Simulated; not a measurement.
**Single-point calculation, with input and output: EuLuAl₁₆Bi₂Rh₄Si₈ (part 1 of 2)**

System: EuLuAl₁₆Bi₂Rh₄Si₈ (32 atoms in the cell).
Method: DFT PBE, scalar-relativistic, plane waves, PAW, spin-polarised.

The structure derives from an entry of the Crystallography Open Database. It belongs to a series of runs on one base structure; here: search for the state of the open shells. Figures and captions count atoms from 1; the log counts them from 0 in places.

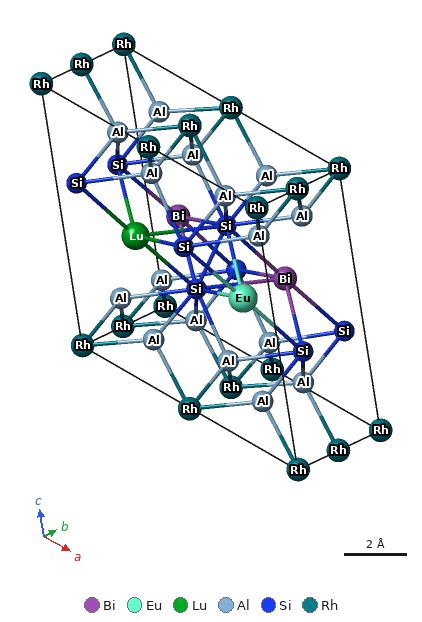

*The structure (ball-and-stick view of the cell of the calculation, seen slightly off an axis). An atom can appear more than once, as a periodic image.*

## Summary

```json
{"quantity": "outcome", "value": "converged"}
{"quantity": "electrons treated", "value": "220"}
{"quantity": "free energy", "value": "−87598.6855 eV"}
{"quantity": "Fermi energy", "value": "10.208 eV"}
{"quantity": "gap on the k-point mesh", "value": "none (metallic)"}
{"quantity": "net moment of the cell", "value": "6.96 μB"}
{"quantity": "integrated absolute moment", "value": "7.95 μB"}
{"quantity": "largest force (length of the vector)", "value": "0.960 eV/Å"}
{"quantity": "hardware", "value": "8 threads of AMD EPYC (Zen 3), 32 GiB of memory available, shared host"}
{"quantity": "wall time", "value": "6 s (CPU time 40 s)"}
{"quantity": "peak memory", "value": "1.1 GiB"}
```

The k-point mesh is coarse (a preliminary or cheap run), so energies and forces are approximate. The electronic state found may not be the lowest one. Warnings of the run: the state was not tested for a lower one. Spin–orbit coupling is left out, which matters for Bi.

## Input
```yaml
crystal:
  lattice:
    - [0.0, -8.3314736582, 0.0]
    - [8.3314736582, 0.0, 0.0]
    - [-4.1657368291, 4.1657368291, 8.3545608422]
  atoms:
    - { symbol: Bi, position: [0.7492747973, 0.7510181693, 0.5000869131] }
    - { symbol: Bi, position: [0.2555037775, 0.7501082427, 0.503069419] }
    - { symbol: Eu, position: [0.7458530438, 0.2519995465, 0.4983031195], spin: 6.0 }
    - { symbol: Lu, position: [0.2480045621, 0.2496617916, 0.5002424169] }
    - { symbol: Al, position: [0.3326185355, 0.0822457542, 0.169434377] }
    - { symbol: Al, position: [0.8372502475, 0.0862003511, 0.1719985585] }
    - { symbol: Al, position: [0.3356955232, 0.5874598456, 0.1682647113] }
    - { symbol: Al, position: [0.834876583, 0.5842484163, 0.1685352382] }
    - { symbol: Al, position: [0.0830686674, 0.3369507567, 0.1705861045] }
    - { symbol: Al, position: [0.5822813294, 0.3347822275, 0.1685415682] }
    - { symbol: Al, position: [0.0833483779, 0.8302834815, 0.1661077251] }
    - { symbol: Al, position: [0.5840836117, 0.8284697399, 0.165427787] }
    - { symbol: Al, position: [0.6633407292, 0.4141059428, 0.825892063] }
    - { symbol: Al, position: [0.1645667435, 0.4191639049, 0.8308426703] }
    - { symbol: Al, position: [0.6644873875, 0.9151731466, 0.8285062676] }
    - { symbol: Al, position: [0.1666390674, 0.9182037414, 0.8355280224] }
    - { symbol: Al, position: [0.4177765723, 0.6626432925, 0.8289627519] }
    - { symbol: Al, position: [0.92216521, 0.6717971109, 0.8332648299] }
    - { symbol: Al, position: [0.4175062624, 0.1666937711, 0.832519556] }
    - { symbol: Al, position: [0.9153361571, 0.1662800898, 0.8296235505] }
    - { symbol: Si, position: [0.4340121709, 0.4313308323, 0.3587303041] }
    - { symbol: Si, position: [0.9294032714, 0.4277002678, 0.3553259984] }
    - { symbol: Si, position: [0.4293052233, 0.9264995928, 0.3557933156] }
    - { symbol: Si, position: [0.9302532584, 0.9280814574, 0.3587445611] }
    - { symbol: Si, position: [0.5719126753, 0.577429841, 0.6443514856] }
    - { symbol: Si, position: [0.0686646808, 0.5700453578, 0.6392724596] }
    - { symbol: Si, position: [0.5678887856, 0.0673183686, 0.6375024653] }
    - { symbol: Si, position: [0.070092288, 0.0719478883, 0.6437403518] }
    - { symbol: Rh, position: [0.0030283023, -0.0002350076, 0.0033644924] }
    - { symbol: Rh, position: [0.499089798, -0.0013913131, -0.0029995596] }
    - { symbol: Rh, position: [-0.0025050804, 0.5003384688, -0.001173048] }
    - { symbol: Rh, position: [0.4994972668, 0.5031552391, 0.0032060162] }
basis:
  ecutwfc: 420
kpoints:
  mp_grid: { grid: [1, 1, 1], shift: [0.0, 0.0, 0.0] }
hamiltonian:
  xc: pbe
scf:
  occupations: { method: gaussian, width: 0.05 }
output:
  forces: true
  stress: true
  eigenvalues: true
  populations: true
  hubbard: { sites: [{ species: Eu, l: f }] }
magnetization:
  spin_polarized: true
```

Launched with:
```bash
dft run input.yaml --threads 8 --pin off --max-ram 14336MiB --backend cpu --events-out ev --progress --plain --runs-dir out
```

## Output
```
Warning: where an SCF of this run starts from atoms to list the orders of its open shells, Eu (site 2, from 0) starts with 6.32 μB on its 4f shell, in the place of the 6.00 μB that the deck gives it: an open f shell starts with all that it can hold by Hund's first rule. To start from spheres of the given moment, type scf.initial_density.shell_occupations: []
Eu: projections on atomic orbitals take those of the free atom [Kr 4d10] 4f7 5s2 5p6 5d0 6s2, of charge +0.00 (hamiltonian.pseudopotentials.projection_atoms); the dataset's partial waves leave at most 1.0e-3 of an orbital's norm unspanned inside its sphere
Lu: projections on atomic orbitals take those of the free atom [Kr 4d10] 4f14 5s2 5p6 5d1 6s2, of charge +0.00 (hamiltonian.pseudopotentials.projection_atoms); the dataset's partial waves leave at most 5.1e-5 of an orbital's norm unspanned inside its sphere
Engine: dft, x86_64-unknown-linux-gnu
Pseudopotentials: kind: paw
Pseudopotential: Bi, paw, valence charge 15, recommended cutoff 420 eV (normal), Bi.paw
Pseudopotential: Eu, paw, valence charge 17, recommended cutoff 420 eV (normal), Eu.paw
Pseudopotential: Lu, paw, valence charge 25, recommended cutoff 420 eV (normal), Lu.paw
Pseudopotential: Al, paw, valence charge 3, recommended cutoff 420 eV (normal), Al.paw
Pseudopotential: Si, paw, valence charge 4, recommended cutoff 420 eV (normal), Si.paw
Pseudopotential: Rh, paw, valence charge 17, recommended cutoff 420 eV (normal), Rh.paw
Functional definition: PBE
  parameter kappa = 0.804
  parameter beta = 0.06672455060314922
  exchange = pbe_x(kappa = kappa, mu = beta*pi^2/3)
  correlation = pbe_c(beta = beta)
Crystal: 32 atoms, lattice volume = 579.919 Å³
Basis set: ecut = 420 eV, 11255 PW (Γ), exchange–correlation on 120×120×144 points (8 copies of the dense FFT grid, shifted against one another)
Bands: 145, of which v1, the nominal top of the filled ones, is band 110 counted from 1 (109 counted from 0)
Symmetry: 1 space group operations
Space group: P1 (ITA 1), of the structure as read, at distance tolerance 8.3e-5 Å
Magnetic group: BNS 1.1 (UNI 1), of the structure as read, at distance tolerance 8.3e-5 Å
k-points: 1
Non-local potential: Bi, projectors of the file, l = 0: 2, l = 1: 2, l = 2: 2, l = 3: 2
Non-local potential: Eu, projectors of the file, l = 0: 3, l = 1: 2, l = 2: 2, l = 3: 3
Non-local potential: Lu, projectors of the file, l = 0: 3, l = 1: 2, l = 2: 2, l = 3: 3
Non-local potential: Al, projectors of the file, l = 0: 2, l = 1: 2, l = 2: 1
Non-local potential: Si, projectors of the file, l = 0: 2, l = 1: 2, l = 2: 2
Non-local potential: Rh, projectors of the file, l = 0: 3, l = 1: 2, l = 2: 2, l = 3: 1
PAW form: soft (Blöchl's): semilocal exchange-correlation on the pseudo side does not see the compensation charge
PAW one-centre angular grid: Bi, 590 points (default); XC on 64 Gauss nodes
PAW one-centre angular grid: Eu, 590 points (default); XC on 64 Gauss nodes
PAW one-centre angular grid: Lu, 590 points (default); XC on 64 Gauss nodes
PAW one-centre angular grid: Al, 110 points (default); XC on 64 Gauss nodes
PAW one-centre angular grid: Si, 110 points (default); XC on 64 Gauss nodes
PAW one-centre angular grid: Rh, 590 points (default); XC on 64 Gauss nodes
Initial density: superposition of atomic densities (chi_scale 0.1, normalization cell, long waves kept (reshape's long-wave potential 0.26 eV rms))
Starting moments: Σ|m| = 6 μB on 1 of 32 sites
Initial wavefunctions: pseudopotential atomic-orbital guess
Functional: x = pbe(κ = 0.804, μ = 0.2195149727645171), c = pbe(β = 0.06672455060314922)
SCF iter   1: F=—  HF=-87626.723130 eV  |F-HF|=—  |Δ(HF+E_count)|=         —  Δρ=8.22e-2 (↑8.22e-2 ↓8.09e-2)  dr2=5.44e2  dr2_m=4.77e-1  M=6.108 μB ∫|m|=7.765 μB  β_m=0.30  ethr=3.10e-3  ⟨swp⟩=8.0  Hψ=1457  notcnv=0
Mixer restart at iter 1: flushing history
preconditioner: auto → Kerker (q_TF=auto, 2.321 Å⁻¹)  [metal: Δε(μ)=0.010 eV  Ē_g=6.694 eV  σ=0.050 eV  W_gap=0.11  n_scr=122 (ndim 8)  ℏωp=19.0 eV  f_vac=0.000  D(μ)=92.84/eV (n_scr^D=1510)]
spin=Collinear: Kerker preconditioning applied to the charge; magnetization (m = ρ↑ − ρ↓) channel mixes plain (no charge-response kernel on spin).
SCF iter   2: F=—  HF=-87604.507135 eV  |F-HF|=—  |Δ(HF+E_count)|=    2.22e1  Δρ=2.37e-2 (↑2.37e-2 ↓2.26e-2)  dr2=3.36e1  dr2_m=1.50e-1  M=6.365 μB ∫|m|=7.298 μB  β_m=0.29  ethr=3.10e-3  ⟨swp⟩=5.0  Hψ=740  notcnv=0  defer=49
SCF iter   3: F=—  HF=-87601.854166 eV  |F-HF|=—  |Δ(HF+E_count)|=    2.65e0  Δρ=1.58e-2 (↑1.58e-2 ↓1.48e-2)  dr2=1.91e1  dr2_m=8.14e-2  M=6.650 μB ∫|m|=7.355 μB  β_m=0.51  ethr=3.10e-3  ⟨swp⟩=3.0  Hψ=492  notcnv=0  defer=49
SCF iter   4: F=—  HF=-87599.382241 eV  |F-HF|=—  |Δ(HF+E_count)|=    2.47e0  Δρ=8.88e-3 (↑8.88e-3 ↓7.31e-3)  dr2=4.40e0  dr2_m=1.98e-2  M=6.208 μB ∫|m|=7.839 μB  β_m=0.50  ethr=3.10e-3  ⟨swp⟩=4.0  Hψ=590  notcnv=0  defer=49
SCF iter   5: F=—  HF=-87598.926077 eV  |F-HF|=—  |Δ(HF+E_count)|=   4.56e-1  Δρ=4.43e-3 (↑4.43e-3 ↓3.88e-3)  dr2=1.45e0  dr2_m=6.14e-3  M=6.194 μB ∫|m|=7.897 μB  β_m=0.52  ethr=2.00e-3  ⟨swp⟩=3.5  Hψ=631  notcnv=0  defer=53
SCF iter   6: F=—  HF=-87598.723797 eV  |F-HF|=—  |Δ(HF+E_count)|=   2.02e-1  Δρ=2.23e-3 (↑2.23e-3 ↓2.20e-3)  dr2=3.16e-1  dr2_m=1.36e-3  M=6.223 μB ∫|m|=7.930 μB  β_m=0.61  ethr=6.61e-4  ⟨swp⟩=4.0  Hψ=576  notcnv=0  defer=55
SCF iter   7: F=—  HF=-87598.690034 eV  |F-HF|=—  |Δ(HF+E_count)|=   3.38e-2  Δρ=1.03e-3 (↑1.01e-3 ↓1.03e-3)  dr2=8.61e-2  dr2_m=2.96e-4  M=6.330 μB ∫|m|=7.891 μB  β_m=0.69  ethr=1.44e-4  ⟨swp⟩=4.0  Hψ=578  notcnv=0  defer=55
SCF iter   8: F=—  HF=-87598.687391 eV  |F-HF|=—  |Δ(HF+E_count)|=   2.64e-3  Δρ=8.02e-4 (↑8.02e-4 ↓6.22e-4)  dr2=2.85e-2  dr2_m=5.16e-4  M=6.433 μB ∫|m|=7.871 μB  β_m=0.69  ethr=3.92e-5  ⟨swp⟩=2.0  Hψ=503  notcnv=0  defer=55
SCF iter   9: F=—  HF=-87598.687864 eV  |F-HF|=—  |Δ(HF+E_count)|=   4.74e-4  Δρ=3.93e-4 (↑3.93e-4 ↓3.72e-4)  dr2=5.16e-3  dr2_m=3.34e-4  M=6.583 μB ∫|m|=7.872 μB  β_m=0.69  ethr=1.29e-5  ⟨swp⟩=2.0  Hψ=452  notcnv=0  defer=55
SCF iter  10: F=—  HF=-87598.688697 eV  |F-HF|=—  |Δ(HF+E_count)|=   8.33e-4  Δρ=2.69e-4 (↑2.19e-4 ↓2.69e-4)  dr2=7.44e-4  dr2_m=2.17e-4  M=6.692 μB ∫|m|=7.891 μB  β_m=0.84  ethr=2.35e-6  ⟨swp⟩=2.0  Hψ=531  notcnv=0  defer=55
SCF iter  11: F=—  HF=-87598.689873 eV  |F-HF|=—  |Δ(HF+E_count)|=   1.18e-3  Δρ=2.68e-4 (↑2.68e-4 ↓2.37e-4)  dr2=1.38e-3  dr2_m=1.45e-4  M=6.819 μB ∫|m|=7.915 μB  β_m=0.89  ethr=3.38e-7  ⟨swp⟩=3.0  Hψ=591  notcnv=0  defer=55
SCF iter  12: F=—  HF=-87598.690309 eV  |F-HF|=—  |Δ(HF+E_count)|=         —  Δρ=3.19e-4 (↑3.19e-4 ↓1.46e-4)  dr2=1.16e-3  dr2_m=1.34e-4  M=6.916 μB ∫|m|=7.937 μB  β_m=0.89  ethr=3.38e-7  ⟨swp⟩=2.5  Hψ=500  notcnv=0  defer=55
Mixer restart at iter 12: flushing history
SCF iter  13: F=—  HF=-87598.690686 eV  |F-HF|=—  |Δ(HF+E_count)|=   3.77e-4  Δρ=3.34e-4 (↑3.34e-4 ↓1.52e-4)  dr2=1.15e-3  dr2_m=1.25e-4  M=6.930 μB ∫|m|=7.935 μB  β_m=0.62  ethr=3.38e-7  ⟨swp⟩=3.0  Hψ=568  notcnv=0  defer=55
SCF iter  14: F=—  HF=-87598.690282 eV  |F-HF|=—  |Δ(HF+E_count)|=   4.04e-4  Δρ=6.58e-5 (↑6.56e-5 ↓6.58e-5)  dr2=1.31e-4  dr2_m=9.76e-6  M=6.933 μB ∫|m|=7.938 μB  β_m=0.84  ethr=3.38e-7  ⟨swp⟩=2.5  Hψ=531  notcnv=0  defer=55
SCF iter  15: F=—  HF=-87598.690349 eV  |F-HF|=—  |Δ(HF+E_count)|=   6.68e-5  Δρ=5.04e-5 (↑5.04e-5 ↓4.57e-5)  dr2=5.00e-5  dr2_m=1.68e-6  M=6.953 μB ∫|m|=7.941 μB  β_m=0.58  ethr=5.95e-8  ⟨swp⟩=3.0  Hψ=594  notcnv=0  defer=55
SCF iter  16: F=—  HF=-87598.690291 eV  |F-HF|=—  |Δ(HF+E_count)|=   5.75e-5  Δρ=1.22e-5 (↑1.19e-5 ↓1.22e-5)  dr2=2.98e-6  dr2_m=2.45e-7  M=6.955 μB ∫|m|=7.941 μB  β_m=0.79  ethr=2.27e-8  ⟨swp⟩=3.0  Hψ=573  notcnv=0  defer=55
SCF iter  17: F=—  HF=-87598.685523 eV  |F-HF|=—  |Δ(HF+E_count)|=   4.77e-3  Δρ=6.74e-6 (↑6.74e-6 ↓5.91e-6)  dr2=8.61e-7  dr2_m=5.87e-8  M=6.955 μB ∫|m|=7.941 μB  β_m=0.85  ethr=1.36e-9  ⟨swp⟩=3.0  Hψ=697  notcnv=0  defer=55
SCF iter  18: F=—  HF=-87598.685523 eV  |F-HF|=—  |Δ(HF+E_count)|=   6.92e-8  Δρ=6.66e-6 (↑6.66e-6 ↓4.94e-6)  dr2=1.15e-6  dr2_m=2.18e-8  M=6.956 μB ∫|m|=7.941 μB  β_m=0.70  ethr=3.91e-10  ⟨swp⟩=3.0  Hψ=525  notcnv=0  defer=55
SCF iter  19: F=—  HF=-87598.685523 eV  |F-HF|=—  |Δ(HF+E_count)|=   1.23e-7  Δρ=2.22e-6 (↑2.22e-6 ↓1.07e-6)  dr2=7.50e-8  dr2_m=7.13e-9  M=6.956 μB ∫|m|=7.941 μB  β_m=0.78  ethr=3.91e-10  ⟨swp⟩=2.5  Hψ=506  notcnv=0  defer=55
SCF iter  20: F=—  HF=-87598.685523 eV  |F-HF|=—  |Δ(HF+E_count)|=   2.56e-8  Δρ=3.52e-6 (↑3.52e-6 ↓6.98e-7)  dr2=1.09e-7  dr2_m=1.66e-8  M=6.956 μB ∫|m|=7.941 μB  β_m=0.89  ethr=3.41e-11  ⟨swp⟩=2.5  Hψ=609  notcnv=0  defer=55
SCF iter  21: F=-87598.685523 eV  HF=-87598.685523 eV  |F-HF|=3.81e-8  |Δ(HF+E_count)|=   3.46e-9  Δρ=2.10e-6 (↑2.10e-6 ↓7.81e-7)  dr2=4.15e-8  dr2_m=5.58e-9  M=6.956 μB ∫|m|=7.941 μB  ethr=3.41e-11  ⟨swp⟩=16.5  Hψ=2544  notcnv=0
SCF 1 converged in 21 iterations: F = -87598.685523 eV  dr2 = 4.15e-8
  greatest PAW one-centre occupation: 1.000 electrons in one spin orbital (limit 2), on the Rh atom at site 30 (counted from 0), in its partial waves of l = 0
```

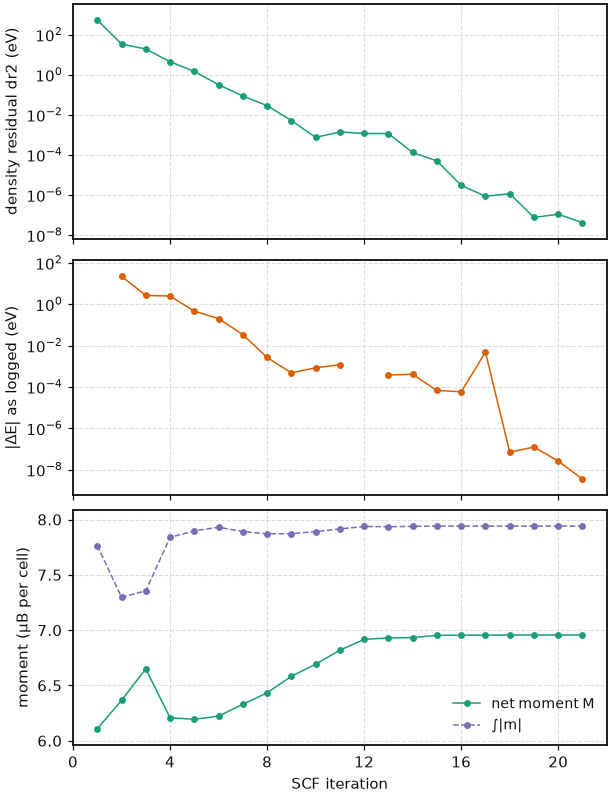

*Convergence of the self-consistent field: density residual dr2, size of the energy change and magnetic moment against the SCF iteration.*

The residual falls almost steadily, with no more than small rises. The net moment goes from 6.1 to 7.0 μB per cell.
